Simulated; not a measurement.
# Sb2S3 (Stibnite, Pnma): phonons and vibrational spectra, part 2 of 3

Task: relax Sb2S3 (Stibnite, Pnma), then find its harmonic phonons.

DFT PBEsol, scalar-relativistic, plane waves, PAW; PAW set soft_1.

So far. Step 3 (Relaxing to small forces for the phonons): The largest force component left is 0.18 meV/Å and the pressure is 0.000 GPa, within the tolerances set. The cell now holds 23.64 Å³/atom. The relaxed cell has a, b, c = 11.301, 3.831, 10.919 Å (conventional setting).

In doubt: the program warns that the response may not be converged on this k-mesh, which bears on dielectric and field responses.

**4. Zone-centre response**

The zone centre comes first: it holds the modes that light can see, as far as symmetry allows. The response to a homogeneous field gives the Born charges and the dielectric tensor, and its change with displacement the Raman tensors.

Input file input.yaml:

```yaml
crystal:
  lattice:
    - [11.3009294305, 0.0, 0.0]
    - [0.0, 3.8307167444, 0.0]
    - [0.0, 0.0, 10.9194842752]
  atoms:
    - { symbol: Sb, position: [0.4750132523, 0.25, 0.3260609051] }
    - { symbol: Sb, position: [0.0249867477, 0.75, 0.8260609051] }
    - { symbol: Sb, position: [0.9750132523, 0.25, 0.1739390949] }
    - { symbol: Sb, position: [0.5249867477, 0.75, 0.6739390949] }
    - { symbol: Sb, position: [0.3475065687, 0.75, 0.0324096406] }
    - { symbol: Sb, position: [0.1524934313, 0.25, 0.5324096406] }
    - { symbol: Sb, position: [0.8475065687, 0.75, 0.4675903594] }
    - { symbol: Sb, position: [0.6524934313, 0.25, 0.9675903594] }
    - { symbol: S, position: [0.2904725538, 0.25, 0.1913609064] }
    - { symbol: S, position: [0.2095274462, 0.75, 0.6913609064] }
    - { symbol: S, position: [0.7904725538, 0.25, 0.3086390936] }
    - { symbol: S, position: [0.7095274462, 0.75, 0.8086390936] }
    - { symbol: S, position: [0.5482405488, 0.75, 0.1266411728] }
    - { symbol: S, position: [0.9517594512, 0.25, 0.6266411728] }
    - { symbol: S, position: [0.0482405488, 0.75, 0.3733588272] }
    - { symbol: S, position: [0.4517594512, 0.25, 0.8733588272] }
    - { symbol: S, position: [0.3743413367, 0.75, 0.4423322854] }
    - { symbol: S, position: [0.1256586633, 0.25, 0.9423322854] }
    - { symbol: S, position: [0.8743413367, 0.75, 0.0576677146] }
    - { symbol: S, position: [0.6256586633, 0.25, 0.5576677146] }
kpoints:
  mp_grid: { grid: [2, 8, 2] }
hamiltonian:
  xc: pbesol
  pseudopotentials: { kind: paw, paw: { folder: soft_1 }, xc_functional: pbe }
scf:
  occupations: { method: fixed }
output:
  eigenvalues: true
phonons:
  method: dfpt
  dielectric: true
  rigid_motions: translations
  raman: true
```

Command:

```
$ dft run input.yaml --threads 16 --pin off --max-ram 61440MiB --backend cuda --events-out ev --progress --plain --runs-dir out --max-vram 78GiB
```

Numbers of over 12 decimals in the logs are rounded to 6 here.

Log:

```text
[...]
Crystal: 20 atoms, lattice volume = 472.712 Å³
Basis set: ecut = 420 eV, 9273 PW (Γ), exchange–correlation on 160×60×160 points (8 copies of the dense FFT grid, shifted against one another)
Bands: 116, of which v1, the nominal top of the filled ones, is band 96 counted from 1 (95 counted from 0)
Symmetry: 8 space group operations
k-points: 20 of 32 (irreducible under 1 space group operation, time reversal used)
[...]
SCF iter   1: F=—  HF=-61890.661701 eV  |F-HF|=—  |Δ(HF+E_count)|=         —  Δρ=2.56e-2  dr2=3.31e0  ethr=3.10e-3  ⟨swp⟩=5.0  Hψ=8241  notcnv=0  defer=315
[...]
SCF iter   2: F=—  HF=-61890.014371 eV  |F-HF|=—  |Δ(HF+E_count)|=   6.47e-1  Δρ=1.38e-2  dr2=7.80e-1  ethr=1.72e-3  ⟨swp⟩=2.0  Hψ=2730  notcnv=0  defer=347
[...]
SCF iter  13: F=-61889.914617 eV  HF=-61889.914617 eV  |F-HF|=7.28e-12  |Δ(HF+E_count)|=  1.09e-10  Δρ=5.01e-8  dr2=2.03e-11  ethr=1.00e-12  ⟨swp⟩=15.8  Hψ=16817  notcnv=0
SCF 1 converged in 13 iterations: F = -61889.914617 eV  dr2 = 2.03e-11
[...]
NSCF: frozen V_eff on 20 k-points
[...]
DFPT response loops at q = (0, 0, 0) (fractional): preconditioner auto → Resta (q_TF=auto, 2.348 Å⁻¹)  ε∞=7.0 (no band partly filled); β = 1.00, the filter's whole step (`scf.mixing.beta` (0.50) is not read by the response loops at its default; to damp them type it under 1.00, their step now; it binds the ground state too); Anderson in place of MSR1; while a model of the screening serves, it and β = 1 on shorter waves in the place of filter and β
[...]
DFPT response loops at Γ: preconditioner auto → Resta (q_TF=auto, 2.348 Å⁻¹)  ε∞=7.0 (no band partly filled); β = 1.00, the filter's whole step (`scf.mixing.beta` (0.50) is not read by the response loops at its default; to damp them type it under 1.00, their step now; it binds the ground state too); Broyden in place of MSR1
── the response to a field inside a basis, on 6×14×6 k-points: an SCF that follows is theirs, and a resumed run solves both again ──
[...]
SCF 1 converged in 8 iterations: F = -61889.607431 eV  dr2 = 4.74e-11
[...]
SCF converged after 13 iterations
[...]
282.74      1             0.0000             29575.4343           0.082
        286.37      1             0.4147                 0.0000               —
        294.20      1             0.0000              7413.6145           0.750
        296.29      1             0.0000             11729.8134           0.036
        296.36      1             0.0000              2058.9950           0.750
        297.01      1             0.8011                 0.0000               —
        308.79      1            15.3808                 0.0000               —
        324.15      1             0.7871                 0.0000               —
  optical modes at Γ + LO–TO along q̂ = [0.0000, 0.0000, 1.0000]:
      ω (cm⁻¹)  modes    IR ((D/Å)²/amu)  static Raman (Å⁴/amu)  depolarisation
         24.31      1             0.0000                 0.0000               —
         33.91      1             0.1786                 0.0000               —
         42.75      1             0.0000               197.7023           0.750
         44.55      1             0.0000                19.6583           0.750
         45.45      1             0.0000              1078.3492           0.750
         50.15      1             0.1890                 0.0000               —
         51.19      1             0.0000               882.0352           0.746
         55.45      1            19.1534                 0.0000               —
         57.97      1             0.0000                 0.0000               —
         64.32      1             0.0000              1405.9552           0.750
         64.38      1             0.0000                 0.1997           0.750
         65.79      1             0.0442                 0.0000               —
         72.64      1             1.5911                 0.0000               —
         73.97      1             0.0000               308.1975           0.079
         80.62      1             0.3707                 0.0000               —
         91.91      1             0.0000               633.2179           0.750
        100.45      1             0.0000               513.5640           0.002
        112.36      1             0.0000               229.4249           0.750
        113.06      1             2.0285                 0.0000               —
        118.46      1           173.7466                 0.0000               —
        120.71      1             0.0000                29.9903           0.750
        126.85      1             0.0000              1549.7788           0.169
        129.81      1             0.1288                 0.0000               —
        132.28      1             0.0000                 0.0000               —
        159.00      1             0.0000              1869.5940           0.750
        160.00      1            18.4831                 0.0000               —
        160.15      1             0.0000              2026.9435           0.156
        184.27      1             0.0000              2793.9479           0.750
        190.56      1             0.0000             11921.1520           0.060
        192.98      1             0.0000               459.1822           0.750
        193.17      1             0.0000               127.8147           0.750
        198.33      1             0.0000             17428.7752           0.750
        202.86      1            10.9456                 0.0000               —
        204.00      1             0.0000                 0.0000               —
        204.15      1             0.0000              1202.5452           0.750
        207.07      1             0.0849                 0.0000               —
        218.32      1             0.0000                 0.0000               —
        220.37      1            17.9907                 0.0000               —
        224.97      1            18.3743                 0.0000               —
        227.23      1             0.0000              7802.7449           0.750
        228.97      1             0.0000              2749.7063           0.750
        241.23      1            11.2641                 0.0000               —
        250.07      1             1.4878                 0.0000               —
        251.22      1             0.0000               790.4538           0.252
        252.14      1             0.0000                95.2725           0.750
        258.56      1             3.4260                 0.0000               —
        263.89      1             0.0000             61490.2455           0.004
        280.46      1             0.0000               449.0024           0.750
        282.74      1             0.0000             29575.4343           0.082
        282.82      1            59.9102                 0.0000               —
        289.87      1            68.8452                 0.0000               —
        294.20      1             0.0000              7413.6145           0.750
        296.29      1             0.0000             11729.8134           0.036
        296.36      1             0.0000              2058.9950           0.750
        297.01      1             0.8011                 0.0000               —
        308.79      1            15.3808                 0.0000               —
        325.08      1             5.9903                 0.0000               —
```

The job ended after 1.9 min (1 × NVIDIA GB200 with 16 threads of Arm Neoverse V2, shared host; peak memory 12 GiB; 13 min of CPU time).

Numbers from this step:

| Item | Value |
| --- | --- |
| sum-rule residual before enforcement | 3.71e-5 eV/Å² |
| miss of the charge sum rule | 0.08853 e |
| estimated error of the dielectric tensor | 0.2490 |
| estimated error of the Born charges | 0.1184 e |
| point group | mmm |
| highest optical mode at the zone centre (no LO-TO term) | 324.1 cm⁻¹ |
| lowest optical zone-centre mode | 24.31 cm⁻¹ |
| mean high-frequency dielectric constant | 14.88 |
| largest Born charge (third of the trace) | 4.902 e |
| mean static dielectric constant | 70.49 |
| top of the zone-centre spectrum with the field | 325.1 cm⁻¹ |

Without the LO-TO term. Patterns of degenerate modes are one choice out of their space. Modes at Γ, with each element's share of the kinetic energy; the lowest 24 and highest 6 of 60:

```tsv
mode	frequency (cm⁻¹)	symmetry	Sb %	S %
1	0.0	acoustic	72	28
2	0.0	acoustic	72	28
3	0.0	acoustic	72	28
4	24.3	Au	80	20
5	33.9	B3u	79	21
6	42.8	B1g	97	3
7	44.5	B2g	86	14
8	45.5	B3g	96	4
9	46.6	B1u	76	24
10	51.2	Ag	89	11
11	55.5	B2u	91	9
12	58.0	Au	91	9
13	64.3	B3g	90	10
14	64.4	B1g	90	10
15	65.1	B1u	75	25
16	72.6	B3u	81	19
17	74.0	Ag	84	16
18	80.6	B3u	57	43
19	87.5	B1u	57	43
20	91.9	B2g	79	21
21	100.5	Ag	84	16
22	112.4	B2g	82	18
23	118.5	B2u	28	72
24	120.7	B2g	89	11
55	294.2	B2g	12	88
56	296.3	Ag	15	85
57	296.4	B2g	14	86
58	297.0	B3u	16	84
59	308.8	B3u	21	79
60	324.1	B1u	20	80
```

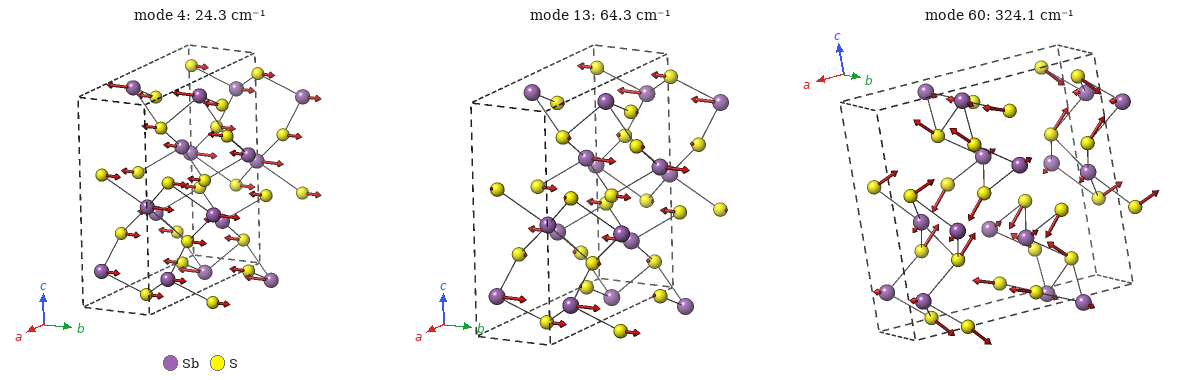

Displacement patterns of modes 4, 13 and 60 at Γ; arrows are exaggerated. 1×2×1 cells are drawn.

Optical modes at the zone centre, without and with the macroscopic field of the longitudinal modes; each column is sorted by frequency, so a row need not hold one and the same mode. Modes with and without the field, by row, the first 40 of 57 rows:

```tsv
rank among optical modes	no field (cm⁻¹)	q along (1, 0, 0) (cm⁻¹)	q along (0, 1, 0) (cm⁻¹)	q along (0, 0, 1) (cm⁻¹)
1	24.3	24.3	24.3	24.3
2	33.9	34.6	33.9	33.9
3	42.8	42.8	42.8	42.8
4	44.5	44.5	44.5	44.5
5	45.5	45.5	45.5	45.5
6	46.6	46.6	46.6	50.1
7	51.2	51.2	51.2	51.2
8	55.5	55.5	58	55.5
9	58	58	63	58
10	64.3	64.3	64.3	64.3
11	64.4	64.4	64.4	64.4
12	65.1	65.1	65.1	65.8
13	72.6	74	72.6	72.6
14	74	75.6	74	74
15	80.6	81.8	80.6	80.6
16	87.5	87.5	87.5	91.9
17	91.9	91.9	91.9	100.5
18	100.5	100.5	100.5	112.4
19	112.4	112.4	112.4	113.1
20	118.5	118.5	120.7	118.5
21	120.7	120.7	124.5	120.7
22	124.5	124.5	126.8	126.8
23	126.8	126.8	129.8	129.8
24	129.8	130	132.3	132.3
25	132.3	132.3	159	159
26	159	159	160.2	160
27	160.2	160.2	184.3	160.2
28	184.3	184.3	190.6	184.3
29	190.6	190.6	193	190.6
30	193	193	193.2	193
31	193.2	193.2	198.3	193.2
32	198.3	198.3	200.2	198.3
33	200.2	200.2	202.9	202.9
34	202.9	204	204	204
35	204	204.2	204.2	204.2
36	204.2	207.1	204.8	207.1
37	207.1	210.2	207.4	218.3
38	218.3	218.3	218.3	220.4
39	220.4	220.4	227.2	225
40	227.2	227.2	229	227.2
```

Born charge (rows field, columns displacement) (e), principal values of the symmetric part by kind of site:

```tsv
atom	atoms with these values	low	middle	high	mean
Sb1	4	2.21	5.52	6.97	4.90
Sb5	4	3.10	4.22	6.97	4.76
S9	4	-3.82	-3.52	-1.39	-2.91
S13	4	-4.14	-3.97	-1.81	-3.31
S17	4	-4.71	-4.08	-1.56	-3.45
```

In full for S17:

```
-1.62  0.00  0.41
 0.00 -4.71  0.00
 0.35  0.00 -4.02
```

High-frequency dielectric tensor:

```
10.72  0.00  0.00
 0.00 17.58  0.00
 0.00  0.00 16.33
```

Static dielectric tensor (ions relaxed, fixed cell):

```
 16.1   0.0   0.0
  0.0 103.2   0.0
  0.0   0.0  92.1
```

Transverse modes. Infrared lines, with heights relative to the strongest:

```tsv
position (cm⁻¹)	lines merged	relative intensity
34	1	0.1
47	1	4.5
55	1	11
65	1	1.3
73	1	0.9
81	1	0.2
88	1	42
118	1	100
124	1	15
130	1	0.1
200	1	23
203	1	6.3
220	1	10
241	1	6.5
244	1	11
252	2	3.5
259	1	2.0
286	1	0.2
297	1	0.5
309	1	8.9
324	1	0.5
```

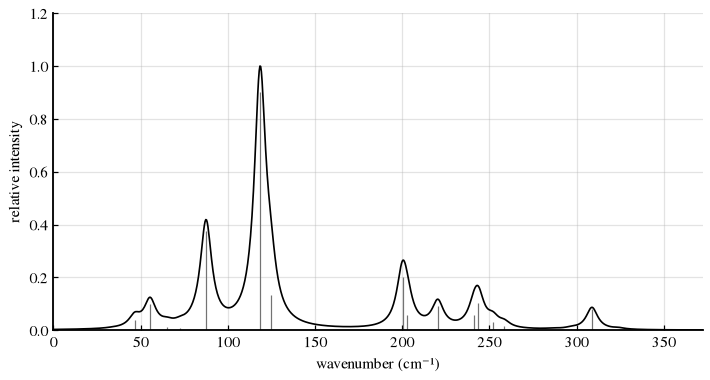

The infrared spectrum, broadened with Lorentzians of width 8 cm⁻¹; bars mark the lines.

Activity x (w_L - w)^4 (n + 1)/w, 532 nm, 300 K; the tensors are static ones, while 532 nm light lies above the computed direct gap, where resonance would change the heights; modes without the macroscopic field alone. Raman lines, with heights relative to the strongest:

```tsv
position (cm⁻¹)	lines merged	relative intensity
43	1	8.1
45	1	0.7
46	1	39
51	1	26
64	2	26
74	1	4.5
92	1	6.2
100	1	4.3
112	1	1.6
121	1	0.2
127	1	8.5
159	1	7.0
160	1	7.4
184	1	8.1
191	1	33
193	2	1.6
198	1	45
204	2	2.9
227	1	16
229	1	5.6
251	1	1.4
252	2	0.2
264	1	100
280	1	0.7
283	1	43
294	1	10
296	2	19
```

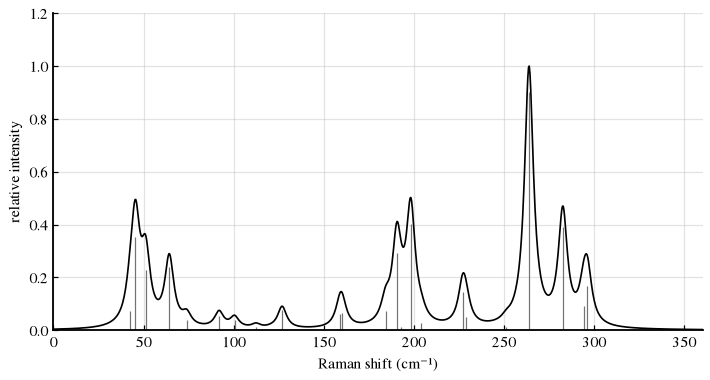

The Raman spectrum, broadened with Lorentzians of width 6 cm⁻¹; bars mark the lines.

Before it was imposed, the acoustic sum rule was missed by 3.7e-5 eV/Å² and the charge sum rule by 0.089 e. The charge miss is large and points to the mesh or the basis. The lowest optical mode is real, 24.3 cm⁻¹.

(Part 2 of 3 ends here.)

[Logs are printed without paths, hosts, clocks, repeated set-up lines and the standing remarks that a program may print on its own settings, such as how far it seeks lower states.]

[Hosts, paths, dates, database ids (printed as entryN), source tags and the programs' standing remarks are cut or masked in the printed files.]
